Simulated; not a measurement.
# Charge states of V_F in BaLiF₃

An F vacancy (V_F) in BaLiF₃ (Pm3̄m), in a supercell of 80 atoms. The total energies were computed with r²SCAN, at geometries from PBEsol. Formation energies are given with chemical potentials of the pure elements. For F this is the F-rich limit, where the defect costs the most; other conditions shift all charge states alike. The solid line is the lowest formation energy, dotted lines continue each charge state, and the slope is the charge.

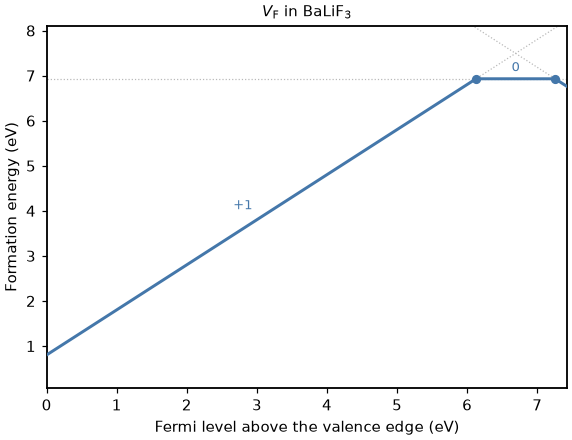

**Which charge state is the lowest with the Fermi level 4.5 eV above the valence edge, and what does the defect cost there?** +1, at 5.30 eV.

**Where is the level ε(+1/0)?** 6.13 eV above the valence edge, which is 1.30 eV below the conduction edge.

**Does it act as a donor or an acceptor when the Fermi level is in the middle of the gap?** As a donor: it is positively charged.

Levels within about 0.2 eV of a band edge can't be told from shallow ones in a cell of 80 atoms. Charge states from +1 to −1 were run. The corrections for finite cell size reach 0.24 eV. The gap is 7.43 eV in r²SCAN, as a rule still less than the measured one. The host's structure is taken as given; whether BaLiF₃ has it at room conditions isn't tested.

Wall times in the study that this comes from, which may hold more runs than are used here, all on 4 threads of Intel Xeon Platinum 8124M at 3.00GHz (Skylake/Cascade Lake), shared host:

| run | level | formula | atoms | charge | k-mesh | cutoff | wall time |
| --- | --- | --- | --- | --- | --- | --- | --- |
| SCF | r2SCAN | Ba16Li16F47 | 79 | -1 | 1×1×1 | 500 eV | 42 s |
| SCF and fields at the nuclei | r2SCAN, spin-polarised | Ba16Li16F47 | 79 | 0 | 1×1×1 | 500 eV | 1.9 min |
| SCF | r2SCAN | Ba16Li16F47 | 79 | +1 | 1×1×1 | 500 eV | 37 s |
| SCF and fields at the nuclei | r2SCAN, spin-polarised | Ba16Li16F47 | 79 | -1 | 1×1×1 | 500 eV | 2.1 min |
| SCF | r2SCAN | BaLiF3 | 10 | 0 | 2×2×2 | 500 eV | 1.6 s |
| SCF and bands | r2SCAN | BaLiF3 | 5 | 0 | 7×7×7 | 500 eV | 2.7 s |
| place-levels (post-processing) | r2SCAN | Ba16Li16F47 | 79 | 0 | – | – | 0.37 s |

Each time is that of one step. Some steps read the files of earlier runs, which need not all be listed here.
